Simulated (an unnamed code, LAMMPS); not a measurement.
## A frame of amorphous poly(vinyl chloride) (as short chains C22Cl10H36) from 300 K (136 atoms): where an added charge goes

Aim: add and remove one electron in a frame of amorphous poly(vinyl chloride) (as short chains C22Cl10H36) from 300 K (136 atoms), with atoms held and relaxed, and read trapping energy and localisation.

Main program and level: unnamed code; Kohn-Sham DFT, PBE+D4, PAW (set soft_2), plane waves.

## 1. The starting structure

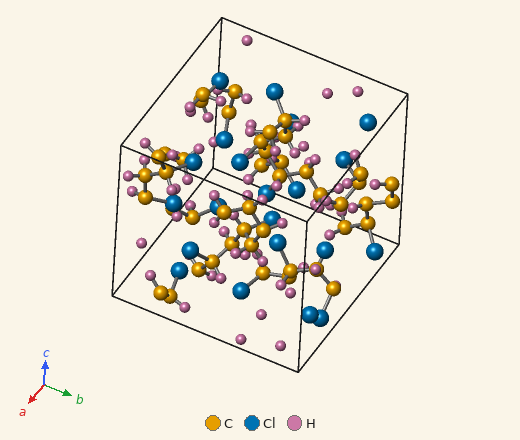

The cell as given, from a free direction (carbon orange, chlorine blue, hydrogen pink). Bonds to atoms that aren't drawn are left out. Some periodic images of atoms are drawn too.

The cell holds 136 atoms: 44 C, 20 Cl and 72 H. Cell: a = 11.638 Å, b = 11.638 Å, c = 11.638 Å, α = 90.0°, β = 90.0°, γ = 90.0°. 2 poly(vinyl chloride) chains of 10 units with methyl end groups placed at random, at 1.38 g/cm³; overlaps pushed apart, then 20 ps at 800 K with MMFF94 bonds, angles, torsions, charges and radii (Halgren, J. Comput. Chem. 17, 490 (1996)) in harmonic and 12-6 forms. Snapshot after 30 ps at 300 K and fixed volume.

What the set-up can't give: The network of contacts between molecules at the start is that of the classical potential that made the cell, and needn't be the one that DFT or experiment would give. Only the Γ point is sampled, in a cell whose shortest periodic width is 12 Å.

## 2. Single point at the start

A single point comes first, to see the forces before anything moves.

Input file input.yaml:

```yaml
crystal:
  lattice:
    - [11.63823, 0.0, 0.0]
    - [0.0, 11.63823, 0.0]
    - [0.0, 0.0, 11.63823]
  atoms:
    - { symbol: C, position: [0.97614, 0.5504, 0.81481] }
    - { symbol: C, position: [0.87788, 0.63262, 0.80483] }
    - { symbol: C, position: [0.88554, 0.71745, 0.7016] }
    - { symbol: Cl, position: [0.0061, 0.80321, 0.71629] }
    - { symbol: C, position: [0.8916, 0.66206, 0.58241] }
    - { symbol: C, position: [0.79872, 0.574, 0.55996] }
    - { symbol: Cl, position: [0.67044, 0.65591, 0.56093] }
    - { symbol: C, position: [0.80376, 0.51649, 0.44016] }
    - { symbol: C, position: [0.91554, 0.47383, 0.39487] }
    - { symbol: Cl, position: [0.00059, 0.39696, 0.50514] }
    - { symbol: C, position: [0.89644, 0.39644, 0.28782] }
    - { symbol: C, position: [0.00562, 0.36093, 0.22769] }
    - { symbol: Cl, position: [0.06484, 0.47796, 0.15268] }
    - { symbol: C, position: [0.99908, 0.25434, 0.14784] }
    - { symbol: C, position: [0.90726, 0.25833, 0.05042] }
    - { symbol: Cl, position: [0.76804, 0.23192, 0.08865] }
    - { symbol: C, position: [0.93837, 0.17124, 0.95742] }
    - { symbol: C, position: [0.89692, 0.19496, 0.83287] }
    - { symbol: Cl, position: [0.7608, 0.2685, 0.82208] }
    - { symbol: C, position: [0.89997, 0.08749, 0.75982] }
    - { symbol: C, position: [0.90956, 0.09966, 0.62886] }
    - { symbol: Cl, position: [0.81918, 0.20556, 0.56503] }
    - { symbol: C, position: [0.03261, 0.1083, 0.59087] }
    - { symbol: C, position: [0.05126, 0.09178, 0.46051] }
    - { symbol: Cl, position: [0.18771, 0.14348, 0.42001] }
    - { symbol: C, position: [0.04043, 0.96328, 0.41708] }
    - { symbol: C, position: [0.02201, 0.96346, 0.28786] }
    - { symbol: Cl, position: [0.87049, 0.98066, 0.26282] }
    - { symbol: C, position: [0.05436, 0.84223, 0.23563] }
    - { symbol: C, position: [0.04908, 0.85454, 0.10844] }
    - { symbol: Cl, position: [0.15167, 0.94967, 0.05651] }
    - { symbol: C, position: [0.06751, 0.74386, 0.04043] }
    [... 98 atom lines left out ...]
    - { symbol: H, position: [0.54395, 0.87174, 0.68784] }
    - { symbol: H, position: [0.45998, 0.85325, 0.57823] }
    - { symbol: H, position: [0.59427, 0.07376, 0.62995] }
    - { symbol: H, position: [0.41354, 0.1229, 0.54171] }
    - { symbol: H, position: [0.42105, 0.00823, 0.44009] }
    - { symbol: H, position: [0.5238, 0.12707, 0.43286] }
kpoints:
  mp_grid: { grid: [1, 1, 1] }
hamiltonian:
  xc: pbe
  dispersion: d4
scf:
  occupations: { method: fixed }
output:
  forces: true
```

The run is started by

```bash
> dft run input.yaml --threads 4 --pin off --max-ram 8192MiB --backend cpu --events-out ev --progress --plain --runs-dir out
```

Numbers of over 12 decimals in the logs are rounded to 6 here.

What it wrote:

```text
[...]
Pseudopotentials: kind: paw
Pseudopotential: C, paw, valence charge 4, recommended cutoff 420 eV (normal), C.paw
Pseudopotential: Cl, paw, valence charge 7, recommended cutoff 420 eV (normal), Cl.paw
Pseudopotential: H, paw, valence charge 1, recommended cutoff 420 eV (normal), H.paw
[...]
Crystal: 136 atoms, lattice volume = 1576.380 Å³
Basis set: ecut = 420 eV, 31031 PW (Γ), exchange–correlation on 160×160×160 points (8 copies of the dense FFT grid, shifted against one another)
Bands: 330, of which v1, the nominal top of the filled ones, is band 194 counted from 1 (193 counted from 0)
Symmetry: 1 space group operations
Space group: P1 (ITA 1), of the structure as read, at distance tolerance 1.2e-4 Å
k-points: 1
[...]
Initial density: superposition of atomic densities (neutral atoms: chi_scale 0, normalization atom), corrected by the library's trained network
Initial wavefunctions: pseudopotential atomic-orbital guess
[...]
SCF iter   1: F=—  HF=-33802.257753 eV  |F-HF|=—  |Δ(HF+E_count)|=         —  Δρ=3.48e-3  dr2=2.55e-1  ethr=1.77e-3  ⟨swp⟩=5.0  Hψ=1030  notcnv=0  defer=132
preconditioner: auto → Resta (q_TF=auto, 2.160 Å⁻¹)  ε∞=2.5  [insulator: Δε(μ)=4.916 eV  Ē_g=14.933 eV  n_scr=256 (ndim 8)  ℏωp=18.4 eV  f_vac=0.178  ε∞_Penn≈2.5]
SCF iter   2: F=—  HF=-33802.221331 eV  |F-HF|=—  |Δ(HF+E_count)|=   3.64e-2  Δρ=1.58e-3  dr2=4.17e-2  ethr=6.58e-5  ⟨swp⟩=2.0  Hψ=425  notcnv=0  defer=134
SCF iter   3: F=—  HF=-33802.229274 eV  |F-HF|=—  |Δ(HF+E_count)|=   7.94e-3  Δρ=5.44e-4  dr2=6.67e-3  ethr=1.07e-5  ⟨swp⟩=3.0  Hψ=337  notcnv=0  defer=55
automatic band count: iteration 3 solves 251 bands in place of 330: the levels show a gap, and the empty bands left out lie too high to hold charge; the band table lists the bands solved (type scf.n_extra_bands for more)
SCF iter   4: F=—  HF=-33802.231236 eV  |F-HF|=—  |Δ(HF+E_count)|=   1.96e-3  Δρ=1.53e-4  dr2=6.09e-4  ethr=1.72e-6  ⟨swp⟩=3.0  Hψ=354  notcnv=0  defer=55
SCF iter   5: F=—  HF=-33802.231466 eV  |F-HF|=—  |Δ(HF+E_count)|=   2.30e-4  Δρ=6.33e-5  dr2=8.33e-5  ethr=1.57e-7  ⟨swp⟩=2.0  Hψ=392  notcnv=0  defer=55
SCF iter   6: F=—  HF=-33802.231684 eV  |F-HF|=—  |Δ(HF+E_count)|=   2.17e-4  Δρ=1.88e-5  dr2=6.56e-6  ethr=2.15e-8  ⟨swp⟩=2.0  Hψ=427  notcnv=0  defer=55
SCF iter   7: F=—  HF=-33802.231686 eV  |F-HF|=—  |Δ(HF+E_count)|=   2.50e-6  Δρ=5.42e-6  dr2=4.87e-7  ethr=1.69e-9  ⟨swp⟩=2.0  Hψ=383  notcnv=0  defer=55
SCF iter   8: F=-33802.231687 eV  HF=-33802.231687 eV  |F-HF|=1.10e-9  |Δ(HF+E_count)|=   4.34e-7  Δρ=1.76e-6  dr2=6.01e-8  ethr=2.58e-11  ⟨swp⟩=4.0  Hψ=837  notcnv=0
SCF 1 converged in 8 iterations: F = -33802.231687 eV  dr2 = 6.01e-8
[...]
SCF converged after 8 iterations
Free energy (F): -33802.231687 eV
Harris-Foulkes:  -33802.231687 eV  (|F-HF|=1.10e-9)
Internal energy: -33802.231687 eV  (E = F + TS)
E sigma→0 (E₀):  -33802.231687 eV
Fermi energy:    0.101462 eV
--- Per-component energies (eV) ---
[...]
Σ components = -33802.231687   (vs F -33802.231687, Δ=0.00e0)
--- Forces (eV/Å), atoms counted from 1 ---
  atom   1  C     -0.49294443     0.69298610     0.87789045
  atom   2  C     -1.51049003    -0.11218466    -1.72395693
  atom   3  C     -1.66375737    -0.59921909     0.62808496
  atom   4  Cl     1.72045734     1.09606384     0.15761841
[...]
atom 136  H     -0.86156391    -0.01926062     0.42338927
  max |Σ_I F_I| component: 9.06e-5 eV/Å
```

Run time: 6.9 s. Hardware: 4 threads of Intel Xeon 6975P-C (Granite Rapids), shared host; peak memory 1.7 GiB.

The r.m.s. force at the start is 0.93 eV/Å.

## 3. Relaxation

The atoms are relaxed in the fixed cell, aiming at the force tolerance of the input.

Input file input.yaml:

```yaml
crystal:
  lattice:
    - [11.63823, 0.0, 0.0]
    - [0.0, 11.63823, 0.0]
    - [0.0, 0.0, 11.63823]
  atoms:
    [... the 136 atom lines of step 2 ...]
kpoints:
  mp_grid: { grid: [1, 1, 1] }
hamiltonian:
  xc: pbe
  dispersion: d4
scf:
  occupations: { method: fixed }
output:
  forces: true
relax:
  f_tol: 0.05
  max_steps: 120
```

What it wrote:

```text
[...]
Crystal: 136 atoms, lattice volume = 1576.380 Å³
Basis set: ecut = 420 eV, 31031 PW (Γ), exchange–correlation on 160×160×160 points (8 copies of the dense FFT grid, shifted against one another)
Bands: 330, of which v1, the nominal top of the filled ones, is band 194 counted from 1 (193 counted from 0)
Symmetry: 1 space group operations
[...]
k-points: 1
[...]
SCF iter   1: F=—  HF=-33802.257752 eV  |F-HF|=—  |Δ(HF+E_count)|=         —  Δρ=3.48e-3  dr2=2.55e-1  ethr=1.77e-3  ⟨swp⟩=5.0  Hψ=1030  notcnv=0  defer=132
[...]
SCF iter   6: F=-33802.231685 eV  HF=-33802.231684 eV  |F-HF|=8.79e-7  |Δ(HF+E_count)|=   1.56e-5  Δρ=1.86e-5  dr2=6.41e-6  ethr=1.61e-8  ⟨swp⟩=4.0  Hψ=736  notcnv=0
SCF 1 converged in 6 iterations: F = -33802.231685 eV  dr2 = 6.41e-6
[...]
relax step   1: F+E_penalty+E_count = -33802.23168477 eV  Δ(F+E_penalty+E_count) = +0.000e0 eV  max|allowed force component| = 3.026e0 eV/Å  Δτ_max = 0.0000 Å  (6 SCF iters, dr2 threshold 6.25e-5 eV, accepted)
[... from here on, the SCF cycles and remarks between the steps are left out ...]
relax step   2: F+E_penalty+E_count = -33807.02578763 eV  Δ(F+E_penalty+E_count) = -4.794e0 eV  max|allowed force component| = 1.507e0 eV/Å  Δτ_max = 0.1946 Å  (6 SCF iters, dr2 threshold 1.00e-4 eV, accepted)
relax step   3: F+E_penalty+E_count = -33807.92998892 eV  Δ(F+E_penalty+E_count) = -9.042e-1 eV  max|allowed force component| = 6.498e-1 eV/Å  Δτ_max = 0.1940 Å  (6 SCF iters, dr2 threshold 1.00e-4 eV, accepted)
relax step   4: F+E_penalty+E_count = -33808.20918018 eV  Δ(F+E_penalty+E_count) = -2.792e-1 eV  max|allowed force component| = 2.421e-1 eV/Å  Δτ_max = 0.2000 Å  (6 SCF iters, dr2 threshold 7.85e-5 eV, accepted)
relax step   5: F+E_penalty+E_count = -33808.33207986 eV  Δ(F+E_penalty+E_count) = -1.229e-1 eV  max|allowed force component| = 1.169e-1 eV/Å  Δτ_max = 0.1945 Å  (7 SCF iters, dr2 threshold 8.13e-6 eV, accepted)
relax step   6: F+E_penalty+E_count = -33808.38009179 eV  Δ(F+E_penalty+E_count) = -4.801e-2 eV  max|allowed force component| = 1.552e-1 eV/Å  Δτ_max = 0.1911 Å  (9 SCF iters, accepted)
relax step   7: F+E_penalty+E_count = -33808.40533584 eV  Δ(F+E_penalty+E_count) = -2.524e-2 eV  max|allowed force component| = 1.427e-1 eV/Å  Δτ_max = 0.1356 Å  (7 SCF iters, dr2 threshold 5.62e-6 eV, accepted)
relax step   8: F+E_penalty+E_count = -33808.43154782 eV  Δ(F+E_penalty+E_count) = -2.621e-2 eV  max|allowed force component| = 9.667e-2 eV/Å  Δτ_max = 0.0833 Å  (6 SCF iters, dr2 threshold 1.72e-5 eV, accepted)
relax step   9: F+E_penalty+E_count = -33808.44475235 eV  Δ(F+E_penalty+E_count) = -1.320e-2 eV  max|allowed force component| = 5.207e-2 eV/Å  Δτ_max = 0.0696 Å  (6 SCF iters, dr2 threshold 4.29e-6 eV, accepted)
relax step  10: F+E_penalty+E_count = -33808.45363644 eV  Δ(F+E_penalty+E_count) = -8.884e-3 eV  max|allowed force component| = 5.646e-2 eV/Å  Δτ_max = 0.0763 Å  (8 SCF iters, accepted)
relax step  11: F+E_penalty+E_count = -33808.46236481 eV  Δ(F+E_penalty+E_count) = -8.728e-3 eV  max|allowed force component| = 7.795e-2 eV/Å  Δτ_max = 0.1378 Å  (8 SCF iters, accepted)
relax step  12: F+E_penalty+E_count = -33808.46798379 eV  Δ(F+E_penalty+E_count) = -5.619e-3 eV  max|allowed force component| = 7.707e-2 eV/Å  Δτ_max = 0.0730 Å  (6 SCF iters, dr2 threshold 6.08e-6 eV, accepted)
relax step  13: F+E_penalty+E_count = -33808.47707307 eV  Δ(F+E_penalty+E_count) = -9.089e-3 eV  max|allowed force component| = 5.612e-2 eV/Å  Δτ_max = 0.1311 Å  (7 SCF iters, dr2 threshold 5.81e-6 eV, accepted)
relax step  14: F+E_penalty+E_count = -33808.48277587 eV  Δ(F+E_penalty+E_count) = -5.703e-3 eV  max|allowed force component| = 5.738e-2 eV/Å  Δτ_max = 0.0750 Å  (8 SCF iters, accepted)
relax step  15: F+E_penalty+E_count = -33808.48858087 eV  Δ(F+E_penalty+E_count) = -5.805e-3 eV  max|allowed force component| = 7.971e-2 eV/Å  Δτ_max = 0.1554 Å  (8 SCF iters, accepted)
relax step  16: F+E_penalty+E_count = -33808.49092227 eV  Δ(F+E_penalty+E_count) = -2.341e-3 eV  max|allowed force component| = 1.104e-1 eV/Å  Δτ_max = 0.0812 Å  (6 SCF iters, dr2 threshold 6.35e-6 eV, accepted)
relax step  17: F+E_penalty+E_count = -33808.49694283 eV  Δ(F+E_penalty+E_count) = -6.021e-3 eV  max|allowed force component| = 5.869e-2 eV/Å  Δτ_max = 0.0546 Å  (5 SCF iters, dr2 threshold 1.22e-5 eV, accepted)
relax step  18: F+E_penalty+E_count = -33808.49722735 eV  Δ(F+E_penalty+E_count) = -2.845e-4 eV  max|allowed force component| = 5.017e-2 eV/Å  Δτ_max = 0.0621 Å  (7 SCF iters, accepted)
relax step  19: F+E_penalty+E_count = -33808.50018903 eV  Δ(F+E_penalty+E_count) = -2.962e-3 eV  max|allowed force component| = 2.659e-2 eV/Å  Δτ_max = 0.0367 Å  (7 SCF iters, accepted)
SCF converged after 7 iterations
Free energy (F): -33808.500189 eV
[...]
Internal energy: -33808.500189 eV  (E = F + TS)
E sigma→0 (E₀):  -33808.500189 eV
Fermi energy:    -0.118217 eV
[...]
Σ components = -33808.500189   (vs F -33808.500189, Δ=0.00e0)
--- Forces (eV/Å), atoms counted from 1 ---
  atom   1  C     -0.00460438    -0.00873901    -0.00115055
  atom   2  C      0.02098206     0.00611266     0.00082978
  atom   3  C     -0.01027745    -0.00828808     0.00565052
  atom   4  Cl    -0.00403619     0.00565705    -0.00413815
[...]
atom 136  H      0.00151237     0.00499352     0.00032733
  max |Σ_I F_I| component: 1.17e-4 eV/Å
--- Relaxed structure (19 steps of the walk, 19 accepted, 0 SCFs on fresh bases) ---
  F+E_penalty+E_count = -33808.50018903 eV   max|allowed force component| = 2.659e-2 eV/Å
  atoms:
    - { symbol: C, position: [1.016388, 0.524816, 0.795611] }
    - { symbol: C, position: [0.904665, 0.592924, 0.801356] }
    - { symbol: C, position: [0.884650, 0.678387, 0.704337] }
    - { symbol: Cl, position: [-0.00850267, 0.792699, 0.712743] }
[...]
- { symbol: H, position: [0.569515, 0.120477, 0.464860] }
```

It took 92 s on 4 threads; peak memory 1.7 GiB; 5.7 min of CPU time.

The relaxation converged after 19 steps, 6.27 eV below its start, with a largest force component of 0.027 eV/Å.

[end of part 1 of 4]

[Logs are printed without paths, hosts, clocks, repeated set-up lines and the standing remarks that a program may print on its own settings, such as how far it seeks lower states.]

[Hosts, paths, dates, database ids (printed as entryN), source tags and the programs' standing remarks are cut or masked in the printed files.]

[The MMFF94 radii named for the starting cell were scaled by 0.96; in molecules described by MMFF94, hydrogen bound to N, O or S took a small fixed 12-6 site in their place.]
